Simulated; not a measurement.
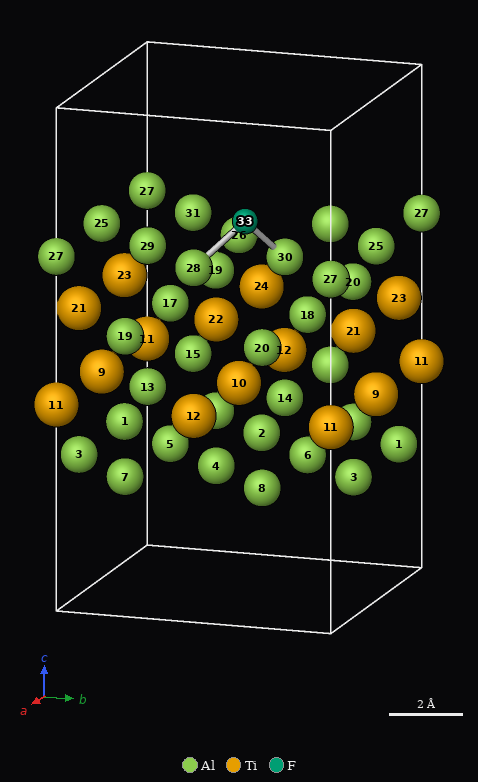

The input geometry (ball-and-stick view of the cell of the calculation, with the vacuum cut short, seen slightly off an axis; atoms are numbered from 1 in the order of the input). An atom can appear more than once, as a periodic image.

Ti8Al24F: geometry relaxation (part 1 of 3)

The run: geometry relaxation of Ti8Al24F (slab, 33 atoms in the cell). Method and program: DFT PBE, scalar-relativistic, plane waves, PAW, no spin polarisation.

The structure derives from an entry of the Crystallography Open Database. The input holds or restrains some coordinates. Forces given for the steps count only the free coordinates. It belongs to a series of runs on one base structure; here: F at the far end of a hop. Figures and captions count atoms from 1; the log counts them from 0 in places.

## Output
```
Engine: dft, x86_64-unknown-linux-gnu
Pseudopotentials: kind: paw
Pseudopotential: Al, paw, valence charge 3, recommended cutoff 420 eV (normal), Al.paw
Pseudopotential: Ti, paw, valence charge 12, recommended cutoff 420 eV (normal), Ti.paw
Pseudopotential: F, paw, valence charge 7, recommended cutoff 420 eV (normal), F.paw
Functional definition: PBE
  parameter kappa = 0.804
  parameter beta = 0.06672455060314922
  exchange = pbe_x(kappa = kappa, mu = beta*pi^2/3)
  correlation = pbe_c(beta = beta)
Crystal: 33 atoms, lattice volume = 1581.068 Å³
Basis set: ecut = 420 eV, 30887 PW (Γ), exchange–correlation on 108×108×360 points (8 copies of the dense FFT grid, shifted against one another)
Bands: 121, of which v1, the nominal top of the filled ones, is band 88 counted from 1 (87 counted from 0)
Symmetry: 1 space group operations
Space group: P1 (ITA 1), of the structure as read, at distance tolerance 1.2e-4 Å
k-points: 10 of 16 (time reversal used)
Non-local potential: Al, projectors of the file, l = 0: 2, l = 1: 2, l = 2: 1
Non-local potential: Ti, projectors of the file, l = 0: 3, l = 1: 2, l = 2: 3, l = 3: 1
Non-local potential: F, projectors of the file, l = 0: 2, l = 1: 2, l = 2: 1
PAW form: soft (Blöchl's): semilocal exchange-correlation on the pseudo side does not see the compensation charge
PAW one-centre angular grid: Al, 110 points (default); XC on 64 Gauss nodes
PAW one-centre angular grid: Ti, 590 points (default); XC on 64 Gauss nodes
PAW one-centre angular grid: F, 110 points (default); XC on 64 Gauss nodes
Initial density: superposition of atomic densities (neutral atoms: chi_scale 0, normalization atom), corrected by the library's trained network
Initial wavefunctions: pseudopotential atomic-orbital guess
Functional: x = pbe(κ = 0.804, μ = 0.2195149727645171), c = pbe(β = 0.06672455060314922)
SCF iter   1: F=—  HF=-33707.384522 eV  |F-HF|=—  |Δ(HF+E_count)|=         —  Δρ=2.52e-3  dr2=2.56e-1  ethr=1.77e-3  p=-0.045 e·Å  D=-5.11e-3 V/Å  ΔV_dip=0.13 eV  dr2_dipole=5.26e-2  V_vac-E_F(+/−)=4.36/4.23 eV  ⟨swp⟩=9.3  Hψ=6311  notcnv=0
efield: sawtooth ramp at fractional position 0.9659 (placed from the atoms, in the widest stretch of the axis that holds none; the zero of the levels goes with the place), width 0.0400; the density the first Hamiltonian is built on has a dipole p = -0.045 e·Å; the dipole correction subtracts the counter field D = -5.11e-3 V/Å, which shifts the + side's vacuum level by +0.13 eV against the − side's; the planar-averaged density in the ramp window peaks in size at 6.5e-6 e/Å³
preconditioner: auto → LDOS  [metal: Δε(μ)=0.022 eV  Ē_g=4.854 eV  σ=0.100 eV  W_gap=0.12  n_scr=194 (ndim 8)  ℏωp=9.7 eV  f_vac=0.571  D(μ)=14.24/eV (n_scr^D=62)  β→1.0]
SCF iter   2: F=—  HF=-33707.383985 eV  |F-HF|=—  |Δ(HF+E_count)|=   5.37e-4  Δρ=1.13e-3  dr2=4.16e-2  ethr=1.47e-4  p=0.008 e·Å  D=9.48e-4 V/Å  ΔV_dip=-0.02 eV  dr2_dipole=5.21e-3  V_vac-E_F(+/−)=4.30/4.32 eV  ⟨swp⟩=2.0  Hψ=2046  notcnv=0  defer=217
SCF iter   3: F=—  HF=-33707.380052 eV  |F-HF|=—  |Δ(HF+E_count)|=   3.93e-3  Δρ=4.21e-4  dr2=4.69e-3  ethr=2.38e-5  p=-0.004 e·Å  D=-4.65e-4 V/Å  ΔV_dip=0.01 eV  dr2_dipole=1.19e-4  V_vac-E_F(+/−)=4.33/4.32 eV  ⟨swp⟩=2.1  Hψ=1577  notcnv=0  defer=217
SCF iter   4: F=—  HF=-33707.380450 eV  |F-HF|=—  |Δ(HF+E_count)|=   3.98e-4  Δρ=9.38e-5  dr2=2.03e-4  ethr=2.68e-6  p=-0.001 e·Å  D=-1.47e-4 V/Å  ΔV_dip=0.00 eV  dr2_dipole=1.24e-5  V_vac-E_F(+/−)=4.32/4.32 eV  ⟨swp⟩=3.3  Hψ=1854  notcnv=0  defer=179
SCF iter   5: F=—  HF=-33707.380492 eV  |F-HF|=—  |Δ(HF+E_count)|=   4.20e-5  Δρ=2.70e-5  dr2=1.62e-5  ethr=1.16e-7  p=-0.001 e·Å  D=-7.37e-5 V/Å  ΔV_dip=0.00 eV  dr2_dipole=1.59e-7  V_vac-E_F(+/−)=4.32/4.32 eV  ⟨swp⟩=2.1  Hψ=1645  notcnv=0  defer=103
iter 6 did not close the SCF: its close was put off until two iterations running show no level that it waits for move by more than its bar (scf_convergence_deferred on its scf_iter line)
SCF iter   6: F=-33707.380497 eV  HF=-33707.380497 eV  |F-HF|=3.14e-7  |Δ(HF+E_count)|=   4.98e-6  Δρ=1.23e-5  dr2=2.49e-6  ethr=5.71e-9  p=-0.000 e·Å  D=-4.94e-5 V/Å  ΔV_dip=0.00 eV  dr2_dipole=1.29e-9  V_vac-E_F(+/−)=4.32/4.32 eV  ⟨swp⟩=25.2  Hψ=13475  notcnv=0
SCF iter   7: F=-33707.380498 eV  HF=-33707.380498 eV  |F-HF|=2.44e-7  |Δ(HF+E_count)|=   8.12e-7  Δρ=2.33e-6  dr2=1.27e-7  ethr=1.42e-9  p=-0.000 e·Å  D=-4.89e-5 V/Å  ΔV_dip=0.00 eV  dr2_dipole=7.96e-9  V_vac-E_F(+/−)=4.32/4.32 eV  ⟨swp⟩=10.7  Hψ=9076  notcnv=0
SCF 1 converged in 7 iterations: F = -33707.380498 eV  dr2 = 1.27e-7
  greatest PAW one-centre occupation: 0.999 electrons in one spin orbital (limit 2), on the Ti atom at site 22 (counted from 0), in its partial waves of l = 0
relax step   1: F+E_penalty+E_count = -33707.38049797 eV  Δ(F+E_penalty+E_count) = +0.000e0 eV  max|allowed force component| = 6.206e-1 eV/Å  Δτ_max = 0.0000 Å  (7 SCF iters, dr2 threshold 1.00e-5 eV, accepted)
Initial density: handed on by an earlier stage of this run
Initial wavefunctions: those handed on with the density
iter 1 solved again at ethr=2.13e-4 eV; its pass at ethr=3.10e-3 eV (dr2=3.72e-1 eV) is discarded
SCF iter   1: F=—  HF=-33707.579881 eV  |F-HF|=—  |Δ(HF+E_count)|=         —  Δρ=3.13e-3  dr2=3.58e-1  ethr=2.13e-4  p=-0.000 e·Å  D=-4.84e-5 V/Å  ΔV_dip=0.00 eV  dr2_dipole=9.88e-3  V_vac-E_F(+/−)=4.33/4.33 eV  ⟨swp⟩=1.1  Hψ=3812  notcnv=0  defer=219
efield: sawtooth ramp at fractional position 0.9659 (handed on by an earlier solve), width 0.0400; the density the first Hamiltonian is built on has a dipole p = -0.000 e·Å; the dipole correction subtracts the counter field D = -4.84e-5 V/Å, which shifts the + side's vacuum level by +0.00 eV against the − side's; the planar-averaged density in the ramp window peaks in size at 7.5e-7 e/Å³
preconditioner: auto → LDOS  [metal: Δε(μ)=0.030 eV  Ē_g=4.847 eV  σ=0.100 eV  W_gap=0.17  n_scr=194 (ndim 8)  ℏωp=9.7 eV  f_vac=0.571  D(μ)=13.26/eV (n_scr^D=56)  β→1.0]
SCF iter   2: F=—  HF=-33707.540774 eV  |F-HF|=—  |Δ(HF+E_count)|=   3.91e-2  Δρ=1.78e-3  dr2=1.68e-1  ethr=2.04e-4  p=0.033 e·Å  D=3.82e-3 V/Å  ΔV_dip=-0.10 eV  dr2_dipole=9.53e-3  V_vac-E_F(+/−)=4.24/4.33 eV  ⟨swp⟩=2.3  Hψ=1681  notcnv=0  defer=219
SCF iter   3: F=—  HF=-33707.518421 eV  |F-HF|=—  |Δ(HF+E_count)|=   2.24e-2  Δρ=4.04e-4  dr2=7.07e-3  ethr=9.63e-5  p=0.012 e·Å  D=1.32e-3 V/Å  ΔV_dip=-0.03 eV  dr2_dipole=3.27e-4  V_vac-E_F(+/−)=4.30/4.33 eV  ⟨swp⟩=2.0  Hψ=1512  notcnv=0  defer=219
SCF iter   4: F=—  HF=-33707.518476 eV  |F-HF|=—  |Δ(HF+E_count)|=   5.47e-5  Δρ=1.10e-4  dr2=2.27e-4  ethr=4.04e-6  p=0.016 e·Å  D=1.85e-3 V/Å  ΔV_dip=-0.05 eV  dr2_dipole=6.18e-6  V_vac-E_F(+/−)=4.28/4.33 eV  ⟨swp⟩=2.7  Hψ=1842  notcnv=0  defer=222
SCF iter   5: F=—  HF=-33707.518520 eV  |F-HF|=—  |Δ(HF+E_count)|=   4.38e-5  Δρ=2.93e-5  dr2=3.00e-5  ethr=1.29e-7  p=0.016 e·Å  D=1.81e-3 V/Å  ΔV_dip=-0.05 eV  dr2_dipole=5.01e-7  V_vac-E_F(+/−)=4.28/4.33 eV  ⟨swp⟩=2.1  Hψ=1552  notcnv=0  defer=222
SCF iter   6: F=-33707.518525 eV  HF=-33707.518525 eV  |F-HF|=5.22e-7  |Δ(HF+E_count)|=   5.48e-6  Δρ=1.34e-5  dr2=4.03e-6  ethr=1.38e-8  p=0.016 e·Å  D=1.80e-3 V/Å  ΔV_dip=-0.05 eV  dr2_dipole=6.70e-8  V_vac-E_F(+/−)=4.28/4.33 eV  ⟨swp⟩=26.7  Hψ=14226  notcnv=0
SCF 2 converged in 6 iterations: F = -33707.518525 eV  dr2 = 4.03e-6
[... from here on the iterations of each SCF are left out, up to the last one ...]
relax step   2: F+E_penalty+E_count = -33707.51852477 eV  Δ(F+E_penalty+E_count) = -1.380e-1 eV  max|allowed force component| = 2.444e-1 eV/Å  Δτ_max = 0.1936 Å  (6 SCF iters, dr2 threshold 2.41e-5 eV, accepted)
efield: sawtooth ramp at fractional position 0.9659 (handed on by an earlier solve), width 0.0400; the density the first Hamiltonian is built on has a dipole p = 0.016 e·Å; the dipole correction subtracts the counter field D = 1.80e-3 V/Å, which shifts the + side's vacuum level by -0.05 eV against the − side's; the planar-averaged density in the ramp window peaks in size at 8.6e-7 e/Å³
preconditioner: auto → LDOS  [metal: Δε(μ)=0.019 eV  Ē_g=4.844 eV  σ=0.100 eV  W_gap=0.11  n_scr=194 (ndim 8)  ℏωp=9.7 eV  f_vac=0.571  D(μ)=13.24/eV (n_scr^D=56)  β→1.0]
SCF 3 converged in 5 iterations: F = -33707.552522 eV  dr2 = 2.24e-6
relax step   3: F+E_penalty+E_count = -33707.55252163 eV  Δ(F+E_penalty+E_count) = -3.400e-2 eV  max|allowed force component| = 1.299e-1 eV/Å  Δτ_max = 0.0460 Å  (5 SCF iters, dr2 threshold 3.73e-6 eV, accepted)
efield: sawtooth ramp at fractional position 0.9659 (handed on by an earlier solve), width 0.0400; the density the first Hamiltonian is built on has a dipole p = 0.020 e·Å; the dipole correction subtracts the counter field D = 2.28e-3 V/Å, which shifts the + side's vacuum level by -0.06 eV against the − side's; the planar-averaged density in the ramp window peaks in size at 1.1e-6 e/Å³
preconditioner: auto → LDOS  [metal: Δε(μ)=0.021 eV  Ē_g=4.845 eV  σ=0.100 eV  W_gap=0.12  n_scr=194 (ndim 8)  ℏωp=9.7 eV  f_vac=0.571  D(μ)=12.77/eV (n_scr^D=48)  β→1.0]
SCF 4 converged in 5 iterations: F = -33707.554141 eV  dr2 = 1.56e-6
relax step   4: F+E_penalty+E_count = -33707.55414062 eV  Δ(F+E_penalty+E_count) = -1.619e-3 eV  max|allowed force component| = 1.559e-1 eV/Å  Δτ_max = 0.1024 Å  (5 SCF iters, dr2 threshold 2.62e-6 eV, accepted)
efield: sawtooth ramp at fractional position 0.9659 (handed on by an earlier solve), width 0.0400; the density the first Hamiltonian is built on has a dipole p = 0.034 e·Å; the dipole correction subtracts the counter field D = 3.91e-3 V/Å, which shifts the + side's vacuum level by -0.10 eV against the − side's; the planar-averaged density in the ramp window peaks in size at 9.8e-7 e/Å³
preconditioner: auto → LDOS  [metal: Δε(μ)=0.015 eV  Ē_g=4.841 eV  σ=0.100 eV  W_gap=0.09  n_scr=194 (ndim 8)  ℏωp=9.7 eV  f_vac=0.571  D(μ)=12.92/eV (n_scr^D=48)  β→1.0]
SCF 5 converged in 4 iterations: F = -33707.560936 eV  dr2 = 4.59e-6
relax step   5: F+E_penalty+E_count = -33707.56093603 eV  Δ(F+E_penalty+E_count) = -6.795e-3 eV  max|allowed force component| = 5.561e-2 eV/Å  Δτ_max = 0.0478 Å  (4 SCF iters, dr2 threshold 6.86e-6 eV, accepted)
efield: sawtooth ramp at fractional position 0.9659 (handed on by an earlier solve), width 0.0400; the density the first Hamiltonian is built on has a dipole p = 0.027 e·Å; the dipole correction subtracts the counter field D = 3.13e-3 V/Å, which shifts the + side's vacuum level by -0.08 eV against the − side's; the planar-averaged density in the ramp window peaks in size at 1.0e-6 e/Å³
preconditioner: auto → LDOS  [metal: Δε(μ)=0.019 eV  Ē_g=4.837 eV  σ=0.100 eV  W_gap=0.11  n_scr=194 (ndim 8)  ℏωp=9.7 eV  f_vac=0.571  D(μ)=12.97/eV (n_scr^D=48)  β→1.0]
SCF 6 converged in 6 iterations: F = -33707.560884 eV  dr2 = 1.13e-8
relax step   6: F+E_penalty+E_count = -33707.56088423 eV  Δ(F+E_penalty+E_count) = +5.180e-5 eV  max|allowed force component| = 7.898e-2 eV/Å  Δτ_max = 0.0154 Å  (6 SCF iters, rejected (line search))
efield: sawtooth ramp at fractional position 0.9659 (handed on by an earlier solve), width 0.0400; the density the first Hamiltonian is built on has a dipole p = 0.023 e·Å; the dipole correction subtracts the counter field D = 2.61e-3 V/Å, which shifts the + side's vacuum level by -0.07 eV against the − side's; the planar-averaged density in the ramp window peaks in size at 1.0e-6 e/Å³
preconditioner: auto → LDOS  [metal: Δε(μ)=0.018 eV  Ē_g=4.839 eV  σ=0.100 eV  W_gap=0.10  n_scr=194 (ndim 8)  ℏωp=9.7 eV  f_vac=0.571  D(μ)=12.90/eV (n_scr^D=48)  β→1.0]
SCF 7 converged in 6 iterations: F = -33707.560939 eV  dr2 = 1.40e-8
relax step   7: F+E_penalty+E_count = -33707.56093853 eV  Δ(F+E_penalty+E_count) = -2.491e-6 eV  max|allowed force component| = 5.563e-2 eV/Å  Δτ_max = 0.0000 Å  (6 SCF iters, accepted)
efield: sawtooth ramp at fractional position 0.9659 (handed on by an earlier solve), width 0.0400; the density the first Hamiltonian is built on has a dipole p = 0.027 e·Å; the dipole correction subtracts the counter field D = 3.12e-3 V/Å, which shifts the + side's vacuum level by -0.08 eV against the − side's; the planar-averaged density in the ramp window peaks in size at 1.0e-6 e/Å³
preconditioner: auto → LDOS  [metal: Δε(μ)=0.019 eV  Ē_g=4.837 eV  σ=0.100 eV  W_gap=0.11  n_scr=194 (ndim 8)  ℏωp=9.7 eV  f_vac=0.571  D(μ)=12.96/eV (n_scr^D=48)  β→1.0]
SCF 8 converged in 6 iterations: F = -33707.560905 eV  dr2 = 1.14e-8
relax step   8: F+E_penalty+E_count = -33707.56090458 eV  Δ(F+E_penalty+E_count) = +3.394e-5 eV  max|allowed force component| = 7.724e-2 eV/Å  Δτ_max = 0.0154 Å  (6 SCF iters, rejected (line search))
SCF iter   1: F=—  HF=-33707.560943 eV  |F-HF|=—  |Δ(HF+E_count)|=         —  Δρ=1.37e-4  dr2=8.17e-4  ethr=4.34e-6  p=0.023 e·Å  D=2.62e-3 V/Å  ΔV_dip=-0.07 eV  dr2_dipole=6.49e-5  V_vac-E_F(+/−)=4.27/4.33 eV  ⟨swp⟩=2.0  Hψ=2040  notcnv=0  defer=2
efield: sawtooth ramp at fractional position 0.9659 (handed on by an earlier solve), width 0.0400; the density the first Hamiltonian is built on has a dipole p = 0.023 e·Å; the dipole correction subtracts the counter field D = 2.62e-3 V/Å, which shifts the + side's vacuum level by -0.07 eV against the − side's; the planar-averaged density in the ramp window peaks in size at 1.0e-6 e/Å³
preconditioner: auto → LDOS  [metal: Δε(μ)=0.019 eV  Ē_g=4.838 eV  σ=0.100 eV  W_gap=0.11  n_scr=194 (ndim 8)  ℏωp=9.7 eV  f_vac=0.571  D(μ)=12.91/eV (n_scr^D=48)  β→1.0]
SCF iter   2: F=—  HF=-33707.560827 eV  |F-HF|=—  |Δ(HF+E_count)|=   1.16e-4  Δρ=7.45e-5  dr2=3.48e-4  ethr=4.67e-7  p=0.027 e·Å  D=3.10e-3 V/Å  ΔV_dip=-0.08 eV  dr2_dipole=2.58e-5  V_vac-E_F(+/−)=4.25/4.33 eV  ⟨swp⟩=2.6  Hψ=1964  notcnv=0  defer=2
SCF iter   3: F=—  HF=-33707.560804 eV  |F-HF|=—  |Δ(HF+E_count)|=   2.32e-5  Δρ=2.32e-5  dr2=1.74e-5  ethr=1.99e-7  p=0.026 e·Å  D=2.93e-3 V/Å  ΔV_dip=-0.07 eV  dr2_dipole=4.16e-7  V_vac-E_F(+/−)=4.26/4.33 eV  ⟨swp⟩=2.0  Hψ=1532  notcnv=0  defer=2
SCF iter   4: F=—  HF=-33707.561595 eV  |F-HF|=—  |Δ(HF+E_count)|=   7.91e-4  Δρ=6.60e-6  dr2=6.62e-7  ethr=9.95e-9  p=0.026 e·Å  D=2.95e-3 V/Å  ΔV_dip=-0.07 eV  dr2_dipole=1.14e-9  V_vac-E_F(+/−)=4.26/4.33 eV  ⟨swp⟩=3.1  Hψ=2078  notcnv=0  defer=2
SCF iter   5: F=-33707.561595 eV  HF=-33707.561595 eV  |F-HF|=3.74e-8  |Δ(HF+E_count)|=   4.70e-7  Δρ=2.12e-6  dr2=8.93e-8  ethr=5.71e-11  p=0.026 e·Å  D=2.95e-3 V/Å  ΔV_dip=-0.07 eV  dr2_dipole=2.77e-9  V_vac-E_F(+/−)=4.26/4.33 eV  ⟨swp⟩=18.8  Hψ=10417  notcnv=0
SCF 9 converged in 5 iterations: F = -33707.561595 eV  dr2 = 8.93e-8
relax step   9: F+E_penalty+E_count = -33707.56159541 eV  Δ(F+E_penalty+E_count) = -6.569e-4 eV  max|allowed force component| = 1.700e-2 eV/Å  Δτ_max = 0.0075 Å  (5 SCF iters, accepted)
```

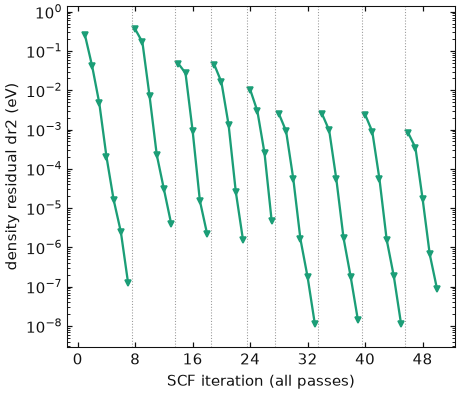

Convergence of the self-consistent field: density residual dr2 against the SCF iteration. The dotted lines part the SCF passes of the relaxation: geometry steps, rejected trials and re-solves on a re-selected basis. The 9 passes take 4 to 7 iterations each, 50 in all.

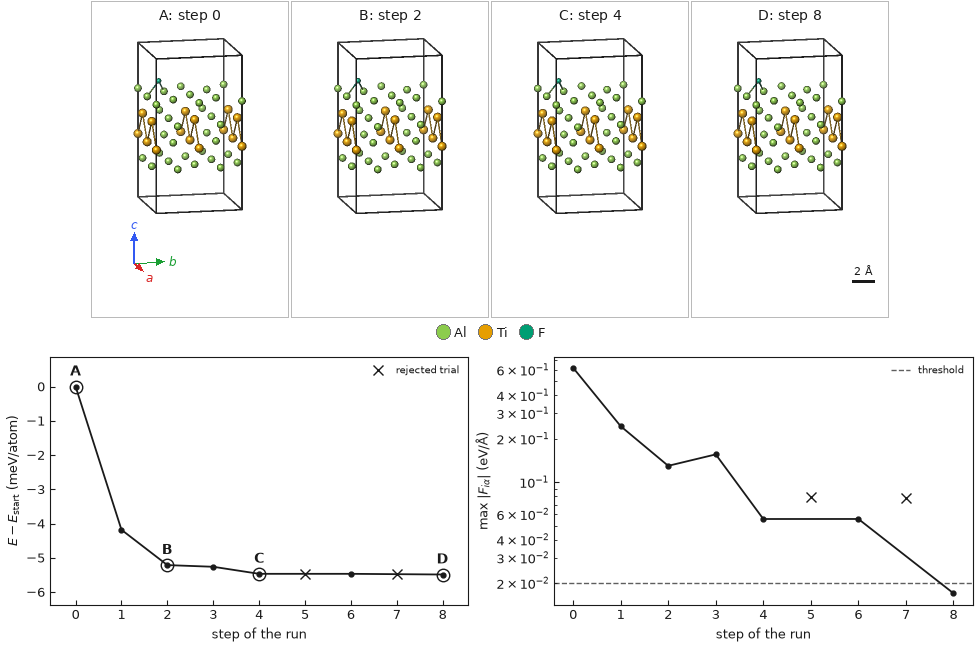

Frames of the restrained relaxation (ball-and-stick view of the cell of the calculation, with the vacuum cut short (origin shifted), seen slightly off an axis) above the curves, on which the letters mark them (the first geometry is step 0 here and step 1 in the log).

Timing: the PBE relaxation behind this (33 atoms in its input) took 4.5 min (wall time) on 4 threads of Intel Xeon 6975P-C (Granite Rapids), with a peak memory of 4.3 GiB. Command: `dft run input.yaml --threads 4 --pin off --max-ram 10240MiB --backend cpu --events-out ev --progress --plain --runs-dir out`. The host was shared, and the program was a development build.
